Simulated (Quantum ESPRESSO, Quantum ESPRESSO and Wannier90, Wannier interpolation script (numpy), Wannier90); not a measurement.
## Zr: Hall response under strain

How sensitive is the Hall response of Zr to the lattice?

Main program and level: Quantum ESPRESSO and Wannier90; PBE, plane waves, spinors with spin–orbit coupling; Wannier interpolation.

### 1. The starting structure

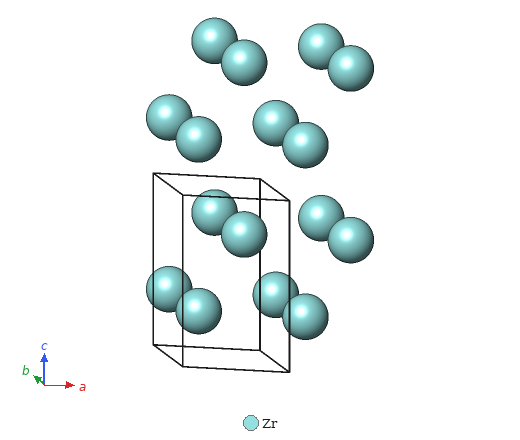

Start, viewed slightly off an axis; zirconium light teal. 2×2×2 cells are drawn.

The cell is taken from the Crystallography Open Database. 

### 2. Self-consistent run, Quantum ESPRESSO

Without spin–orbit coupling the spin Hall conductivity of a non-magnetic crystal vanishes, so the run uses two-component states. It also sets the energy scale for the windows of the Wannier step.

File scf.in:

```
&control
  calculation = 'scf', prefix = 'w', outdir = './tmp', pseudo_dir = './pseudo'
/
&system
  ibrav = 0, nat = 2, ntyp = 1
  ecutwfc = 56
  occupations = 'smearing', smearing = 'fd', degauss = 0.003675
  nbnd = 55
  noncolin = .true., lspinorb = .true.
/
&electrons
  conv_thr = 1e-09, mixing_beta = 0.4, mixing_mode = 'plain', electron_maxstep = 100
/
CELL_PARAMETERS angstrom
 3.23200000 0.00000000 0.00000000
 -1.61600000 2.79899410 0.00000000
 0.00000000 0.00000000 5.14700000
ATOMIC_SPECIES
 Zr 1.0 Zr.upf
ATOMIC_POSITIONS crystal
 Zr 0.33333333 0.66666667 0.25000000
 Zr 0.66666667 0.33333333 0.75000000
K_POINTS automatic
 8 8 4 0 0 0
```

Run with:

```sh
> OMP_NUM_THREADS=1 mpirun -n 4 pw.x -nk 4 -in scf.in > scf.out
```

Log:

```text
[excerpt: banner, timings and solver notes left out]
Program PWSCF v.7.5 starts
     bravais-lattice index     =            0
     lattice parameter (alat)  =       6.1076  a.u.
     unit-cell volume          =     314.2130 (a.u.)^3
     number of atoms/cell      =            2
     number of atomic types    =            1
     number of electrons       =        24.00
     number of Kohn-Sham states=           55
[...]
Called by electrons:
     Called by c_bands:
     Called by *egterg:
     Called by h_psi:
                                        0.00s GPU  (     290 calls)
     General routines
     Parallel routines
=------------------------------------------------------------------------------=
   JOB DONE.
=------------------------------------------------------------------------------=
=------------------------------------------------------------------------------=
   JOB DONE.
=------------------------------------------------------------------------------=
[key lines of the parts left out:]
!    total energy              =    -202.48186088 Ry
the Fermi energy is    14.1636 ev
convergence has been achieved in   8 iterations
```

Wall time 28 s (4 MPI ranks of Arm Neoverse V1, shared host).

This step gave:

```yaml
fermi_energy: 14.16 eV
```

The run, held to time reversal, converged; its Fermi energy lies at 14.16 eV on this program's zero.

### 3. Non-self-consistent run

This interface needs every point of a uniform mesh, without symmetry, and many empty states for the outer window.

File nscf.in:

```
&control
  calculation = 'nscf', prefix = 'w', outdir = './tmp', pseudo_dir = './pseudo', verbosity = 'low'
/
&system
  ibrav = 0, nat = 2, ntyp = 1
  ecutwfc = 56
  occupations = 'smearing', smearing = 'fd', degauss = 0.003675
  nbnd = 90
  noncolin = .true., lspinorb = .true.
  nosym = .true., noinv = .true.
/
&electrons
  conv_thr = 1e-09, mixing_beta = 0.4, mixing_mode = 'plain', electron_maxstep = 100, diago_full_acc = .true.
/
CELL_PARAMETERS angstrom
 3.23200000 0.00000000 0.00000000
 -1.61600000 2.79899410 0.00000000
 0.00000000 0.00000000 5.14700000
ATOMIC_SPECIES
 Zr 1.0 Zr.upf
ATOMIC_POSITIONS crystal
 Zr 0.33333333 0.66666667 0.25000000
 Zr 0.66666667 0.33333333 0.75000000
K_POINTS crystal
75
 0.0000000000 0.0000000000 0.0000000000 0.01333333
 0.0000000000 0.0000000000 0.3333333333 0.01333333
 0.0000000000 0.0000000000 0.6666666667 0.01333333
 ... (the rest of the uniform mesh)
```

Run with:

```sh
> OMP_NUM_THREADS=1 mpirun -n 4 pw.x -nk 4 -in nscf.in > nscf.out
```

Log:

```text
[excerpt: banner, timings and solver notes left out]
[banner, memory and clock lines left out]
     bravais-lattice index     =            0
     lattice parameter (alat)  =       6.1076  a.u.
     unit-cell volume          =     314.2130 (a.u.)^3
     number of atoms/cell      =            2
     number of atomic types    =            1
     number of electrons       =        24.00
     number of Kohn-Sham states=           90
     kinetic-energy cutoff     =      56.0000  Ry
     charge density cutoff     =     224.0000  Ry
[...]
33.1002  33.1002  33.6820  33.6820  35.5314  35.5314  35.6476  35.6476
    36.9458  36.9458  37.2815  37.2815  39.2968  39.2968  40.0747  40.0747
    40.2265  40.2265  42.2972  42.2972  42.5284  42.5284  42.8324  42.8324
    44.0706  44.0706  45.5930  45.5930  47.5917  47.5917  47.6210  47.6210
    48.4954  48.4954
     the Fermi energy is    13.9955 ev
     (compare with:    14.1636 eV, computed in scf)
     XML data file, pseudopotentials, collected wavefunctions
                                        0.00s GPU  (     695 calls)
                                        0.00s GPU  (     695 calls)
```

Run time: 1.9 min. Hardware: 4 MPI ranks.

### 4. The interface to Wannier90

Overlaps between neighbouring points give spreads and the position operator; the spin matrices serve the spin current.

File pw2wan.in:

```
&inputpp
  outdir = './tmp', prefix = 'w', seedname = 'w'
  write_mmn = .true., write_amn = .true., write_spn = .true., spn_formatted = .true.
/
```

Run with:

```sh
> OMP_NUM_THREADS=1 mpirun -n 4 pw2wannier90.x -in pw2wan.in > pw2wannier90.out
```

Log:

```text
[excerpt: banner, timings and solver notes left out]
[banner, memory and clock lines left out]
     Reading nscf_save data
     ./tmp/w.save/
     IMPORTANT: XC functional enforced from input :
     Exchange-correlation= PBE
                           (   1   4   3   4   0   0   0)
     Any further DFT definition will be discarded
     Please, verify this is what you really want
     Reading collected, re-writing distributed wavefunctions
      Spin CASE ( non-collinear )
  Wannier mode is: standalone
  -----------------
  *** Reading nnkp
  -----------------
[...]
-0.000005    0.577353    0.398128  1  1  1    1.000000
[... cut ...]
  *** Compute  A projections
  Number of local k points =       75
  AMN calculated
  ---------------
  *** Compute  M
  ---------------
  Number of local k points =       75
  MMN calculated
  ------------------
  *** Compute  Spin
  ------------------
  Number of local k points =       75
  SPIN calculated
  *** Orbital terms are not computed
  *** SHC terms are not computed
  ----------------
  *** Write bands
  ----------------
  *** Plot info is not printed
  *** Parity info is not printed
  ------------
  *** Stop pp
  ------------
     Internal routines:
     Internal routines:
```

Elapsed: 30 s, on 4 MPI ranks; 2 min of CPU time.

### 5. Subspace and localisation

Wannier90 first disentangles the subspace, then fixes the gauge.

File w.win:

```
num_wann = 36
num_bands = 74
exclude_bands = 1-16
dis_win_max = 47.29
dis_froz_max = 17.16
dis_num_iter = 200
dis_conv_tol = 1e-7
dis_mix_ratio = 0.8
num_iter = 200
conv_tol = 1e-6
conv_window = 4
num_print_cycles = 50
guiding_centres = true
spinors = true
spn_formatted = true
write_u_matrices = true
begin projections
f=0.333333,0.666667,0.250000:s;p;d
f=0.666667,0.333333,0.750000:s;p;d
end projections
begin unit_cell_cart
ang
 3.23200000 0.00000000 0.00000000
 -1.61600000 2.79899410 0.00000000
 0.00000000 0.00000000 5.14700000
end unit_cell_cart
begin atoms_frac
Zr 0.33333333 0.66666667 0.25000000
Zr 0.66666667 0.33333333 0.75000000
end atoms_frac
mp_grid = 5 5 3
begin kpoints
 0.0000000000 0.0000000000 0.0000000000
 0.0000000000 0.0000000000 0.3333333333
 0.0000000000 0.0000000000 0.6666666667
 ... (the rest of the uniform mesh)
end kpoints
```

Run with:

```sh
> OMP_NUM_THREADS=1 mpirun -n 4 wannier90.x w > wannier90.out
```

Log:

```text
[excerpt: banners, tables of k-points and intermediate centres left out]
                                    SYSTEM
                                    ------
                              Lattice Vectors (Ang)
                    a_1     3.232000   0.000000   0.000000
                    a_2    -1.616000   2.798994   0.000000
                    a_3     0.000000   0.000000   5.147000
                   Unit Cell Volume:      46.56156  (Ang^3)
                        Reciprocal-Space Vectors (Ang^-1)
                    b_1     1.944055   1.122401  -0.000000
[...]
 All done: wannier90 exiting
```

This step gave:

| Property | Result |
| --- | --- |
| gauge-invariant spread | 41.68 Å² |
| diagonal spread | 0.04234 Å² |
| off-diagonal spread | 12.12 Å² |
| total spread | 53.84 Å² |

Interpolated by postw90 (geninterp) along a path through the zone, the model misses the run's bands near the Fermi energy by 8.9 meV r.m.s. (38 meV at most).

### 6. Interpolation on dense meshes

Now the model is summed over the zone. Several meshes show the convergence; the finer ones use the symmetry of the state to skip equivalent points.

A script takes Wannier90's subspace and gauge as they are, with no iterations of its own, and reads the exact spin matrices. Pairs of states closer than 0.02 eV are damped in the spin and orbital sums (the key broadening serves the optics alone). Meshes are rounded to multiples of the Wannier mesh, and the results are averaged over the point group, which imposes its zeros and equalities. 

File berry.in:

```
seed = w
model = wannier90
reduce_mesh = true
fermi_energy = 14.16355
temperature = 300
threads = 4
electrons = 8
meshes = 25 25 15  50 50 30  70 70 42
outer_window = 8.28 47.29
frozen_window = 8.28 17.16
broadening = 0.1
```

Run with:

```sh
> python berry.py berry.in
```

Log:

```text
Wannier interpolation of Berry-phase quantities

 bands 74, functions 36, k-points 75 (5 5 3), neighbours 8
 states in the outer window: 68 to 72; frozen: 14 to 20
 subspace: Omega_I = 41.6752 A^2 [...]; least singular value of the projections 3.62e-02; [...]; share on the trial orbitals 0.9650
 total spread 53.8404 A^2
   n      centre (A)                     spread (A^2)
   1   -0.0052    1.2049    0.8248     1.5072
   2   -0.0048    1.2050    0.8251     1.5078
   3   -0.1933    2.1697    1.9638     1.5765
   4   -0.2046    2.1698    1.9616     1.5740
   5   -0.8091    1.9986    1.0530     1.5842
   6   -0.8072    1.9964    1.0510     1.5838
[...]
sums are averaged over 48 operations of the point group (24 with time reversal)
 Fermi level of the model for 8 electrons at 300 K: 14.1399 eV (-24 meV from the typed one)
 model ready after 5 s

 anomalous Hall conductivity at the Fermi level (S/cm)
   mesh            T = 0: yz          zx          xy    |  T: yz          zx          xy       seconds   points summed
   25   25   15          0.0         0.0         0.0  |         0.0         0.0         0.0       7.7      9375
   50   50   30          0.0         0.0         0.0  |         0.0         0.0         0.0       5.1      6300
   70   70   42          0.0         0.0         0.0  |         0.0         0.0         0.0      11.5     14400
 mesh 25 25 15: spin Hall z:xy x:yz y:zx    -251.6     -29.1      -4.7; orbital    2546.6    5576.5    4329.9; Nernst   0.000   0.000   0.000
 mesh 50 50 30: spin Hall z:xy x:yz y:zx    -255.5     -37.1      -9.4; orbital    2604.6    5578.9    4348.8; Nernst   0.000   0.000   0.000
 mesh 70 70 42: spin Hall z:xy x:yz y:zx    -251.1     -35.8      -9.7; orbital    2602.3    5581.6    4350.9; Nernst   0.000   0.000   0.000
 largest part removed by the averaging on the shifted mesh 25 25 15 (noise of model and mesh): ahc 3, shc 11, ohc 100

 at the Fermi level, T = 300 K: states below 8.000, density of states 1.864 /eV a cell
[...]
plasma energies xx yy zz (eV):    3.890    3.890    4.048
[...]
spin Hall conductivity ((hbar/e) S/cm); rows current, columns field
   x         0.0        0.0        0.0
             0.0        0.0      -35.8
             0.0        9.7        0.0
   y         0.0        0.0       35.8
             0.0        0.0        0.0
            -9.7        0.0        0.0
   z         0.0     -251.1        0.0
           251.1        0.0        0.0
             0.0        0.0        0.0
 orbital (atom-centred) Hall conductivity ((hbar/e) S/cm); rows current, columns field
   x         0.0        0.0        0.0
             0.0        0.0     5581.6
             0.0    -4350.9        0.0
   y         0.0        0.0    -5581.6
             0.0        0.0        0.0
          4350.9        0.0        0.0
   z         0.0     2602.3        0.0
         -2602.3        0.0        0.0
             0.0        0.0        0.0
[...]
done after 30 s
```

Run time: 30 s. Hardware: 4 threads; peak memory 0.42 GiB.

Counting electrons on the dense mesh moves the Fermi energy by -24 meV from the typed one; the mesh and smearing of the self-consistent run and the miss of the model all enter. All sums of the script use the moved value.

The model follows the run's bands within 1.5 eV of the Fermi energy to 8.9 meV r.m.s. and 38 meV at worst, inside the 50 and 400 meV that were set as limits.

On the meshes from coarse to fine the spin Hall component z:xy at 300 K reads -252, -256 and -251 (hbar/e) S/cm. The last step changes it by about 2 %, so at the Fermi energy the sum has settled for this model.

T = 300 K, mesh [70, 70, 42]. The spin Hall conductivity by shift of the Fermi energy, zero at the neutral filling; values in (hbar/e) S/cm:

```
shift of the Fermi energy (eV)   z:xy   x:yz   y:zx
                         -1.50    232    265    277
                         -1.25    300    224    228
                         -1.00    254    119    115
                         -0.75    232   33.5   24.1
                         -0.50  -47.3   17.6   19.7
                         -0.25  -82.6   43.9   45.1
                          0.00   -251  -35.8  -9.70
                          0.25    305   -124    -23
                          0.50  -87.4   -214   -208
                          0.75   -607   -524   -546
                          1.00   -239   -382   -396
                          1.25   -116   -304   -361
                          1.50   -330   -292   -379
```

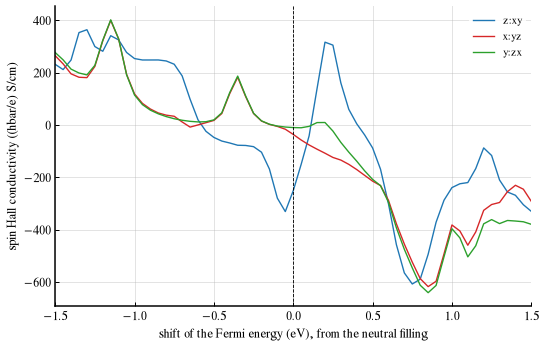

Spin Hall conductivity against shift of the Fermi energy.

### 7. The state with spin–orbit coupling, Quantum ESPRESSO

The cell is changed (volume strain -0.080, counted from the unstrained cell), and the chain is run anew.

The cell differs from the one that the last finished run ended in (a 3.232 → 3.143 Å, b 3.232 → 3.143 Å, c 5.147 → 5.006 Å).

scf.in, as its differences from that of step 2:

```diff
@@ -14,5 +14,5 @@
 CELL_PARAMETERS angstrom
- 3.23200000 0.00000000 0.00000000
- -1.61600000 2.79899410 0.00000000
- 0.00000000 0.00000000 5.14700000
+ 3.14340709 0.00000000 0.00000000
+ -1.57170354 2.72227039 0.00000000
+ 0.00000000 0.00000000 5.00591469
 ATOMIC_SPECIES
```

Run with:

```sh
> OMP_NUM_THREADS=1 mpirun -n 4 pw.x -nk 4 -in scf.in > scf.out
```

Log:

```text
[excerpt: banner, timings and solver notes left out]
[banner, memory and clock lines left out]
     bravais-lattice index     =            0
     lattice parameter (alat)  =       5.9402  a.u.
     unit-cell volume          =     289.0759 (a.u.)^3
     number of atoms/cell      =            2
     number of atomic types    =            1
     number of electrons       =        24.00
     number of Kohn-Sham states=           55
[...]
The total energy is F=E-TS. E is the sum of the following terms:
     one-electron contribution =     -29.46110915 Ry
     hartree contribution      =      25.69575285 Ry
     xc contribution           =     -40.22438496 Ry
     ewald contribution        =    -158.48154576 Ry
     convergence has been achieved in   8 iterations
     XML data file, charge density, pseudopotentials, collected wavefunctions
                                        0.00s GPU  (     315 calls)
                                        0.00s GPU  (     315 calls)
[key lines of the parts left out:]
!    total energy              =    -202.47269029 Ry
the Fermi energy is    15.5890 ev
```

It took 27 s on 4 MPI ranks; 1.8 min of CPU time.

This step gave:

```
Fermi energy : 15.59 eV
```

The run, held to time reversal, converged; its Fermi energy lies at 15.59 eV on this program's zero.

### 8. Wannier90

Wannier90 is run for this member, with up to 200 localisation steps.

w.win, as its differences from that of step 5:

```diff
@@ -3,4 +3,4 @@
 exclude_bands = 1-16
-dis_win_max = 47.29
-dis_froz_max = 17.16
+dis_win_max = 50.47
+dis_froz_max = 18.59
 dis_num_iter = 200
@@ -22,5 +22,5 @@
 ang
- 3.23200000 0.00000000 0.00000000
- -1.61600000 2.79899410 0.00000000
- 0.00000000 0.00000000 5.14700000
+ 3.14340709 0.00000000 0.00000000
+ -1.57170354 2.72227039 0.00000000
+ 0.00000000 0.00000000 5.00591469
 end unit_cell_cart
```

Run with:

```sh
> OMP_NUM_THREADS=1 mpirun -n 4 wannier90.x w > wannier90.out
```

Log:

```text
[excerpt: banners, tables of k-points and intermediate centres left out]
                                    SYSTEM
                                    ------
                              Lattice Vectors (Ang)
                    a_1     3.143407   0.000000   0.000000
                    a_2    -1.571704   2.722270   0.000000
                    a_3     0.000000   0.000000   5.005915
                   Unit Cell Volume:      42.83663  (Ang^3)
                        Reciprocal-Space Vectors (Ang^-1)
                    b_1     1.998846   1.154034  -0.000000
[...]
 All done: wannier90 exiting
```

This step gave:

```
gauge-invariant spread : 40.93 Å²
diagonal spread        : 0.04705 Å²
off-diagonal spread    : 11.80 Å²
total spread           : 52.77 Å²
```

Interpolated by postw90 (geninterp) along a path through the zone, the model misses the run's bands near the Fermi energy by 11 meV r.m.s. (52 meV at most).

[end of part 1 of 2]

[Logs and program files are shortened in this print: banners, set-up blocks, solver, clock and traceback lines can be left out without a mark of their own.]

[Logs are printed without paths, hosts, clocks, repeated set-up lines and the standing remarks that a program may print on its own settings, such as how far it seeks lower states.]

[Hosts, paths, dates, database ids (printed as entryN), source tags and the programs' standing remarks are cut or masked in the printed files.]

[Where a cell is said to come from a database of computed structures, the database is the Materials Project.]

[Lattice constants of own cells that a recipe calls measured were typed without a cited source.]
